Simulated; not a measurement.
# InTe: zone-centre modes as displacements

InTe (space group I4/mcm, No. 140); a = 8.019 Å and c = 7.006 Å. Drawn is one of the zone-centre modes. The arrows give direction and relative size of each atom's displacement. Modes computed with PBEsol+D3(BJ) by linear response, at the computed lattice constants.

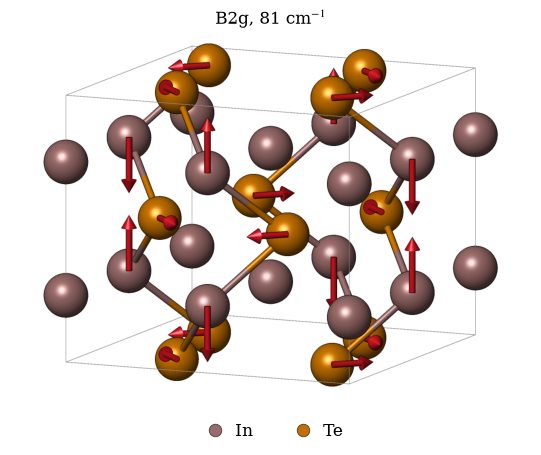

The B2g mode at 81 cm⁻¹: Te has 57 % of the kinetic energy.

Cost of the run (DFPT phonons, PBEsol+D3(BJ), InTe, 8 atoms, k-mesh 8×8×8, cutoff 420 eV): 16 s of wall time on 1 × NVIDIA GB200 (shared by up to 2 runs) with 16 threads of Arm Neoverse V2, shared host.
